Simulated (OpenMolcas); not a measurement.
# Multiconfigurational calculation, with input and output: V²⁺

System: V²⁺, among 5 point charges of −1.5 e at 1.93 Å, trigonal bipyramid (D3h), axial distortion 1.04, whose field is part of the energies.
Method: state-averaged CASSCF, active space 3 electrons in the shell 3d, basis ANO-RCC-VTZP, DKH2 scalar Hamiltonian, spin-orbit coupling by RASSI with atomic mean-field integrals (OpenMolcas).

**The input**
```
&GATEWAY
Coord
1

V 0.0 0.0 0.0
Basis=ANO-RCC-VTZP
Group=NoSym
NoMove
AngMom=0.0 0.0 0.0
AMFI
XField
5 Angstrom 0
1.930000 0.000000 0.000000 -1.500000
-0.965000 1.671429 0.000000 -1.500000
-0.965000 -1.671429 0.000000 -1.500000
0.000000 0.000000 2.007200 -1.500000
0.000000 0.000000 -2.007200 -1.500000
&SEWARD
&RASSCF
FileOrb=start.orb
Symmetry=1
Spin=4
nActEl=3 0 0
Inactive=9
Ras2=5
CIRoot=10 10 1
SDav=10
CIMx=300
Iter=120 100
PrWF=0.3
OrbListing=Nothing
MaxOrb=0
SupSym
1
15 10 11 12 13 14 27 28 29 30 31 32 33 34 35 36
LevShft=1.5
>>> COPY $Project.JobIph JOB001
&RASSCF
FileOrb=start.orb
Symmetry=1
Spin=2
nActEl=3 0 0
Inactive=9
Ras2=5
CIRoot=40 40 1
SDav=40
CIMx=300
Iter=120 100
PrWF=0.3
OrbListing=Nothing
MaxOrb=0
SupSym
1
15 10 11 12 13 14 27 28 29 30 31 32 33 34 35 36
>>> COPY $Project.JobIph JOB002
&RASSI
NrOfJobIphs=2 10 40
1 2 3 4 5 6 7 8 9 10
1 2 3 4 5 6 7 8 9 10 11 12 13 14 15 16 17 18 19 20 21 22 23 24 25 26 27
28 29 30 31 32 33 34 35 36 37 38 39 40
IphNames
JOB001
JOB002
EJob
SpinOrbit
DIPRint=1.0
SOCoupling=1000.0
Subsets=2
Property=9
'ANGMOM' 1 'ANGMOM' 2 'ANGMOM' 3 'MLTPL  1' 1 'MLTPL  1' 2 'MLTPL  1' 3
'AMFI' 1 'AMFI' 2 'AMFI' 3
SOProperty=3
'ANGMOM' 1 'ANGMOM' 2 'ANGMOM' 3
```

The file start.orb holds starting orbitals from an earlier step. A driver script formed the levels outside the program, from RASSI's spin-orbit matrix and the active-space energies, averaged over the components of each term or state.

Hardware: 1 thread of Intel Xeon (Emerald Rapids), 128 GiB of memory available, shared host.

Run as:
```bash
OMP_NUM_THREADS=1 MOLCAS_MEM=1689 MOLCAS_PROJECT=a pymolcas a.inp > a.log  # once for each step of the input, in one work folder
```

**The program's output (extracts)**
```
--- SEWARD ---
Basis set label: V.ANO-RCC...6S5P3D2F1G.

      Electronic valence basis set:
      ------------------
      Associated Effective Charge  23.000000 au
      Associated Actual Charge     23.000000 au
      Nuclear Model: Point charge

      Shell  nPrim  nBasis  Cartesian Spherical Contaminant
         s      21       6        X
         p      15       5        X
         d      10       3                 X
         f       6       2                 X
         g       4       1                 X
                  Relativistic Douglas-Kroll-Hess integrals:
                    - DKH order of Hamiltonian: 2
                    - DKH order of Properties : 0
                  Atomic mean-field integrals
--- RASSCF ---
Wave function specifications:
      -----------------------------

      Number of closed shell electrons          18
      Number of electrons in active shells       3
      Max number of holes in RAS1 space          0
      Max nr of electrons in RAS3 space          0
      Number of inactive orbitals                9
      Number of active orbitals                  5
      Number of secondary orbitals              45
      Spin quantum number                      1.5
      State symmetry                             1
Orbital specifications:
      -----------------------

      Symmetry species                           1
                                                 a
      Frozen orbitals                            0
      Inactive orbitals                          9
      Active orbitals                            5
      RAS1 orbitals                              0
      RAS2 orbitals                              5
      RAS3 orbitals                              0
      Secondary orbitals                        45
      Deleted orbitals                           0
      Number of basis functions                 59
      Number of CSFs                            10
      Number of root(s) required                10
      Iter CI   SX   CI       RASSCF       Energy    max ROT     max BLB   max BLB  Level Ln srch  Step   QN
          iter iter root      energy       change     param      element    value   shift minimum  type update
 Nr of preliminary CI iterations:   1
        1   1   10    0  -951.41785561    0.00E+00  -9.57E-02    9  23 1 -1.28E-01*  0.90   0.00    SX    NO
        2   1   10    0  -951.45163262   -3.38E-02* -3.61E-02    6  17 1 -4.89E-02*  0.96   0.00    SX    NO
        3   1    9    0  -951.45598390   -4.35E-03* -2.27E-02   12  29 1  1.91E-02*  0.96   0.00    SX    NO
        4   1    9    0  -951.45725924   -1.28E-03*  1.25E-02   12  29 1  1.03E-02*  0.97   0.00    SX    NO
        5   1    8    0  -951.45768881   -4.30E-04* -1.69E-02   12  29 1  5.82E-03*  0.97   2.42    LS   YES
        6   1    8    0  -951.45791360   -2.25E-04*  1.54E-03    9  26 1  1.77E-03*  0.97   1.05    QN   YES
        7   1    7    0  -951.45791908   -5.47E-06* -1.08E-03   12  29 1 -4.63E-04*  0.97   1.51    QN   YES
        8   1    7    0  -951.45792092   -1.85E-06* -4.60E-04    7  24 1 -2.33E-04*  0.97   1.26    QN   YES
        9   1    7    0  -951.45792120   -2.76E-07* -1.65E-04    8  25 1 -1.82E-04*  0.97   1.37    QN   YES
       10   1    5    0  -951.45792125   -5.22E-08*  3.95E-05    9  26 1 -4.26E-05   0.97   1.20    QN   YES
       11   1    5    0  -951.45792125   -5.27E-09   2.57E-05   12  29 1  1.44E-05   0.97   1.36    QN   YES
      Convergence after 11 iterations
       12   1    5    0  -951.45792126   -1.32E-09   2.57E-05    8  25 1  1.14E-05   0.97   1.36    QN   YES
      Natural orbitals and occupation numbers for root  1
      sym 1:  -0.000000   1.000000   1.000000   1.000000  -0.000000
      Natural orbitals and occupation numbers for root  2
      sym 1:   1.000000  -0.000000  -0.000000   1.000000   1.000000
      Natural orbitals and occupation numbers for root  3
      sym 1:   0.780767   0.780767   1.000000   0.219233   0.219233
::    RASSCF root number  1 Total energy:   -951.49646991
::    RASSCF root number  2 Total energy:   -951.49646990
::    RASSCF root number  3 Total energy:   -951.47772881
::    RASSCF root number  4 Total energy:   -951.47772881
::    RASSCF root number  5 Total energy:   -951.46736372
::    RASSCF root number  6 Total energy:   -951.46736372
::    RASSCF root number  7 Total energy:   -951.46290096
::    RASSCF root number  8 Total energy:   -951.41355081
::    RASSCF root number  9 Total energy:   -951.41355081
::    RASSCF root number 10 Total energy:   -951.40608510
--- RASSCF ---
Wave function specifications:
      -----------------------------

      Number of closed shell electrons          18
      Number of electrons in active shells       3
      Max number of holes in RAS1 space          0
      Max nr of electrons in RAS3 space          0
      Number of inactive orbitals                9
      Number of active orbitals                  5
      Number of secondary orbitals              45
      Spin quantum number                      0.5
      State symmetry                             1
Orbital specifications:
      -----------------------

      Symmetry species                           1
                                                 a
      Frozen orbitals                            0
      Inactive orbitals                          9
      Active orbitals                            5
      RAS1 orbitals                              0
      RAS2 orbitals                              5
      RAS3 orbitals                              0
      Secondary orbitals                        45
      Deleted orbitals                           0
      Number of basis functions                 59
      Number of CSFs                            40
      Number of root(s) required                40
      Iter CI   SX   CI       RASSCF       Energy    max ROT     max BLB   max BLB  Level Ln srch  Step   QN
          iter iter root      energy       change     param      element    value   shift minimum  type update
 Nr of preliminary CI iterations:   1
        1   1   18    0  -951.36334958    0.00E+00   1.43E-01*  13  30 1 -1.01E-02*  0.00   0.00    SX    NO
        2   1   17    0  -951.35201615    1.13E-02* -2.22E-01*   9  23 1 -5.49E-02*  0.00   0.00    SX    NO
        3   1   22    0  -951.34962106    2.40E-03* -4.83E-01*   9  23 1  7.95E-02*  0.02   0.00    SX    NO
        4   1   14    0  -951.19973902    1.50E-01*  3.77E-01*   9  23 1 -2.07E-01*  0.00   0.00    SX    NO
        5   1   21    0  -951.33326636   -1.34E-01*  9.36E-02    9  23 1  2.05E-01*  0.00   0.76    QN   YES
        6   1   18    0  -951.35791755   -2.47E-02* -7.55E-02    9  23 1  6.07E-02*  0.00   1.00    QN   YES
        7   1   18    0  -951.36380919   -5.89E-03*  3.15E-02    5  23 1  1.39E-02*  0.00   0.82    QN   YES
        8   1   18    0  -951.36447416   -6.65E-04*  1.60E-02    9  23 1 -1.25E-02*  0.00   0.76    QN   YES
        9   1   15    0  -951.36480390   -3.30E-04*  3.89E-03    4  22 1 -2.19E-03*  0.00   0.89    QN   YES
       10   1   13    0  -951.36483391   -3.00E-05*  2.04E-03   13  30 1 -4.58E-04*  0.00   0.83    QN   YES
       11   1   13    0  -951.36483649   -2.58E-06*  2.57E-04    9  23 1 -2.39E-04*  0.00   0.86    QN   YES
       12   1   11    0  -951.36483661   -1.14E-07* -2.94E-05   10  32 1  8.82E-06   0.00   0.95    QN   YES
       13   1    7    0  -951.36483661   -1.67E-09   1.70E-05   13  30 1 -2.87E-06   0.00   0.83    QN   YES
      Convergence after 13 iterations
       14   1    7    0  -951.36483661   -1.40E-10   1.70E-05    9  23 1 -1.00E-06   0.00   0.83    QN   YES
      Natural orbitals and occupation numbers for root  1
      sym 1:   0.046452   0.523226   0.953544   0.953552   0.523226
      Natural orbitals and occupation numbers for root  2
      sym 1:   0.046452   0.523226   0.953544   0.953552   0.523226
      Natural orbitals and occupation numbers for root  3
      sym 1:   0.067131   0.334270   0.861893   1.391754   0.344951
::    RASSCF root number  1 Total energy:   -951.42700230
::    RASSCF root number  2 Total energy:   -951.42700230
::    RASSCF root number  3 Total energy:   -951.42460211
::    RASSCF root number  4 Total energy:   -951.42460204
::    RASSCF root number  5 Total energy:   -951.42332739
::    RASSCF root number  6 Total energy:   -951.42312366
::    RASSCF root number  7 Total energy:   -951.42312366
::    RASSCF root number  8 Total energy:   -951.40900295
::    RASSCF root number  9 Total energy:   -951.40900295
::    RASSCF root number 10 Total energy:   -951.40810667
::    RASSCF root number 11 Total energy:   -951.40151534
::    RASSCF root number 12 Total energy:   -951.40151534
::    RASSCF root number 13 Total energy:   -951.40059013
::    RASSCF root number 14 Total energy:   -951.40059013
::    RASSCF root number 15 Total energy:   -951.39352263
::    RASSCF root number 16 Total energy:   -951.39352252
::    RASSCF root number 17 Total energy:   -951.39316291
::    RASSCF root number 18 Total energy:   -951.39316290
::    RASSCF root number 19 Total energy:   -951.38495270
::    RASSCF root number 20 Total energy:   -951.38495270
::    RASSCF root number 21 Total energy:   -951.37858010
::    RASSCF root number 22 Total energy:   -951.37822913
::    RASSCF root number 23 Total energy:   -951.37822913
::    RASSCF root number 24 Total energy:   -951.37576883
::    RASSCF root number 25 Total energy:   -951.37241872
::    RASSCF root number 26 Total energy:   -951.37241869
::    RASSCF root number 27 Total energy:   -951.35453638
::    RASSCF root number 28 Total energy:   -951.35453637
::    RASSCF root number 29 Total energy:   -951.33126218
::    RASSCF root number 30 Total energy:   -951.33126218
--- RASSI ---
SPIN-FREE ENERGIES:
  (Shifted by EMIN (a.u.) =       -951.4964699051)

 SF State       Relative EMIN(au)   Rel lowest level(eV)    D:o, cm**(-1)      L_eff

     1             0.0000000000        0.0000000000              0.0000         3.0
     2             0.0000000009        0.0000000251              0.0002         3.0
     3             0.0187410903        0.5099710468           4113.1939         2.9
     4             0.0187410903        0.5099710468           4113.1939         2.9
     5             0.0291061810        0.7920195342           6388.0684         3.0
     6             0.0291061810        0.7920195342           6388.0684         3.0
     7             0.0335689464        0.9134575658           7367.5321         3.0
    11             0.0694676047        1.8903098239          15246.3769         4.2
    12             0.0694676047        1.8903098239          15246.3769         4.2
    13             0.0718677993        1.9556224459          15773.1588         4.0
    14             0.0718678656        1.9556242498          15773.1733         4.0
    15             0.0731425189        1.9903093330          16052.9274         3.7
    16             0.0733462422        1.9958529259          16097.6395         3.9
    17             0.0733462432        1.9958529538          16097.6397         3.9
     9             0.0829190995        2.2563436437          18198.6388         1.1
     8             0.0829190995        2.2563436437          18198.6388         1.1
    18             0.0874669572        2.3800971566          19196.7782         4.0
    19             0.0874669572        2.3800971566          19196.7782         4.0
    20             0.0883632338        2.4044860858          19393.4882         3.3
    10             0.0903848040        2.4594958112          19837.1715         1.0
    21             0.0949545662        2.5838453754          20840.1184         5.0
    22             0.0949545662        2.5838453754          20840.1184         5.0
    23             0.0958797787        2.6090216915          21043.1791         4.1
    24             0.0958797801        2.6090217284          21043.1794         4.1
    25             0.1029472790        2.8013381706          22594.3161         2.4
    26             0.1029473814        2.8013409591          22594.3386         2.4
    27             0.1033069964        2.8111265802          22673.2649         3.2
    28             0.1033070037        2.8111267803          22673.2666         3.2
    29             0.1115172041        3.0345377128          24475.1973         4.9
    30             0.1115172041        3.0345377128          24475.1973         4.9
    31             0.1178898033        3.2079449726          25873.8211         3.7
    32             0.1182407722        3.2174953222          25950.8499         4.8
    33             0.1182407722        3.2174953222          25950.8499         4.8
    34             0.1207010732        3.2844435233          26490.8235         2.4
    35             0.1240511829        3.3756046519          27226.0876         3.5
    36             0.1240512178        3.3756056010          27226.0953         3.5
    37             0.1419335300        3.8622081073          31150.8092         3.4
    38             0.1419335309        3.8622081311          31150.8094         3.4
    39             0.1652077299        4.4955313499          36258.9056         3.0
    40             0.1652077299        4.4955313499          36258.9056         3.0
Eigenvalues of complex Hamiltonian:
   -----------------------------------
  (Shifted by EMIN (a.u.) =       -951.4964699051)

 SO State       Relative EMIN(au)   Rel lowest level(eV)    D:o, cm**(-1)     J-value

     1            -0.0008608498        0.0000000000              0.0000         2.5
     2            -0.0008608498        0.0000000000              0.0000         2.5
     3            -0.0003391941        0.0141949756            114.4902         2.8
     4            -0.0003391941        0.0141949756            114.4902         2.8
     5             0.0002119294        0.0291918082            235.4478         2.8
     6             0.0002119294        0.0291918082            235.4478         2.8
     7             0.0007911091        0.0449520915            362.5631         2.6
     8             0.0007911091        0.0449520915            362.5631         2.6
     9             0.0182659233        0.5204660104           4197.8415         2.9
    10             0.0182659233        0.5204660104           4197.8415         2.9
    11             0.0185650617        0.5286059799           4263.4948         3.3
    12             0.0185650617        0.5286059799           4263.4948         3.3
    13             0.0188486121        0.5363217800           4325.7269         3.3
    14             0.0188486121        0.5363217800           4325.7269         3.3
    15             0.0191612097        0.5448279946           4394.3341         3.1
    16             0.0191612097        0.5448279946           4394.3341         3.1
    17             0.0278881423        0.7822999282           6309.6744         1.7
    18             0.0278881423        0.7822999282           6309.6744         1.7
    19             0.0287068095        0.8045769976           6489.3511         2.1
    20             0.0287068095        0.8045769976           6489.3511         2.1
    21             0.0295024916        0.8262286117           6663.9832         2.1
    22             0.0295024916        0.8262286117           6663.9832         2.1
    23             0.0302769111        0.8473016397           6833.9486         1.7
    24             0.0302769111        0.8473016397           6833.9486         1.7
    25             0.0335883267        0.9374098481           7560.7203         3.3
    26             0.0335883267        0.9374098481           7560.7203         3.3
    27             0.0336388466        0.9387845634           7571.8081         3.6
    28             0.0336388466        0.9387845634           7571.8081         3.6
    29             0.0687135276        1.8932152550          15269.8108         2.1
    30             0.0687135276        1.8932152550          15269.8108         2.1
    31             0.0702176814        1.9341453675          15599.9344         2.1
    32             0.0702176814        1.9341453675          15599.9344         2.1
    33             0.0714206109        1.9668787461          15863.9469         3.8
    34             0.0714206109        1.9668787461          15863.9469         3.8
    35             0.0718652163        1.9789770736          15961.5265         3.5
    36             0.0718652163        1.9789770736          15961.5265         3.5
    37             0.0732785341        2.0174354114          16271.7140         3.4
    38             0.0732785341        2.0174354114          16271.7140         3.4
    39             0.0733693928        2.0199078010          16291.6551         3.5
    40             0.0733693928        2.0199078010          16291.6551         3.5
    41             0.0735049612        2.0235968056          16321.4089         4.1
Weights of the five most important spin-orbit-free states for each spin-orbit state.

 SO State  Total energy (au)           Spin-free states, spin, and weights
 -------------------------------------------------------------------------------------------------------
    1        -0.000861       1 1.5  0.4992    2 1.5  0.4992    3 1.5  0.0007    4 1.5  0.0007   26 0.5  0.0000
    2        -0.000861       1 1.5  0.4992    2 1.5  0.4992    3 1.5  0.0007    4 1.5  0.0007   26 0.5  0.0000
    3        -0.000339       1 1.5  0.4987    2 1.5  0.4987    3 1.5  0.0010    4 1.5  0.0010    5 1.5  0.0002
    4        -0.000339       1 1.5  0.4987    2 1.5  0.4987    3 1.5  0.0010    4 1.5  0.0010    6 1.5  0.0002
    5         0.000212       2 1.5  0.4989    1 1.5  0.4989    4 1.5  0.0007    3 1.5  0.0007    5 1.5  0.0003
    6         0.000212       2 1.5  0.4989    1 1.5  0.4989    4 1.5  0.0007    3 1.5  0.0007    5 1.5  0.0003
    7         0.000791       2 1.5  0.4997    1 1.5  0.4997    5 1.5  0.0002    6 1.5  0.0002   19 0.5  0.0001
    8         0.000791       2 1.5  0.4997    1 1.5  0.4997    6 1.5  0.0002    5 1.5  0.0002   19 0.5  0.0001
    9         0.018266       3 1.5  0.4979    4 1.5  0.4979    7 1.5  0.0038   15 0.5  0.0003   34 0.5  0.0000
   10         0.018266       3 1.5  0.4979    4 1.5  0.4979    7 1.5  0.0038   15 0.5  0.0003   34 0.5  0.0000
   11         0.018565       3 1.5  0.4980    4 1.5  0.4980    7 1.5  0.0024    1 1.5  0.0007    2 1.5  0.0007
   12         0.018565       3 1.5  0.4980    4 1.5  0.4980    7 1.5  0.0024    1 1.5  0.0007    2 1.5  0.0007
```

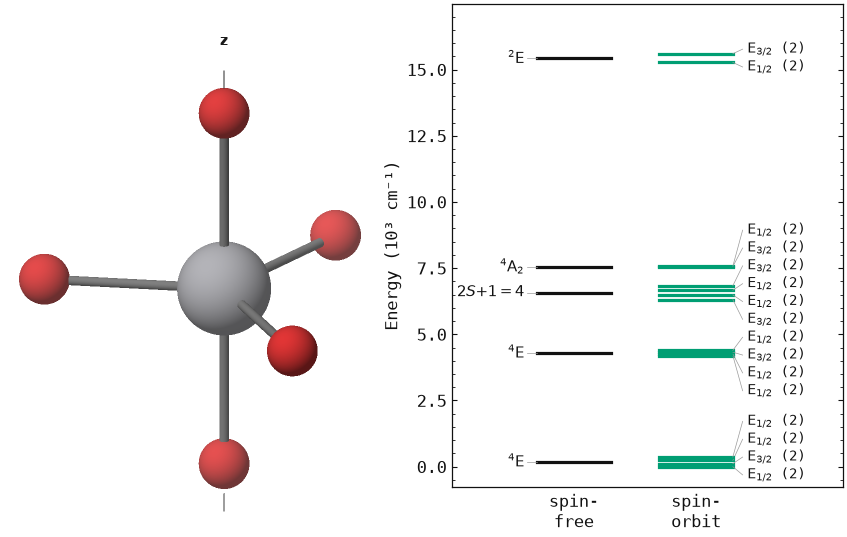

Figure 1. V²⁺ (3d³) among 5 point charges of −1.5 e at 1.93 Å, arranged as: trigonal bipyramid (D3h), axial distortion 1.04, with its levels. Labels give the representation in O, Td, D4 or D3 as the site allows (double group for half-integer spin) where it could be assigned and, in brackets, the degeneracy; spin-free states, where drawn, share the zero of the spin-orbit levels. The ground level is E₁/₂, a Kramers doublet, 100 % from states of spin multiplicity 4. Its principal g values are 0.00, 0.00 and 2.00, easy-axis. The next level lies at 114 cm⁻¹ (E₃/₂). The lowest spin-free state is ⁴E, from the free-ion F term; of the same spin there follow at 4,110 cm⁻¹ (⁴E) and 7,370 cm⁻¹ (⁴A₂) above it.

**Results in brief**

```tsv
quantity	value
outcome	converged
energy of the lowest spin-free term	−951.49647 hartree
energy of the lowest spin-orbit level	−951.49733 hartree
largest spread among components of a term	0.0 cm⁻¹
wall time	26 s
```

**Notes**

Without dynamic correlation the splittings between terms come out too large, often by 20 to 50 %. Caveats: point charges lack covalency, field too small at true ligand charges.
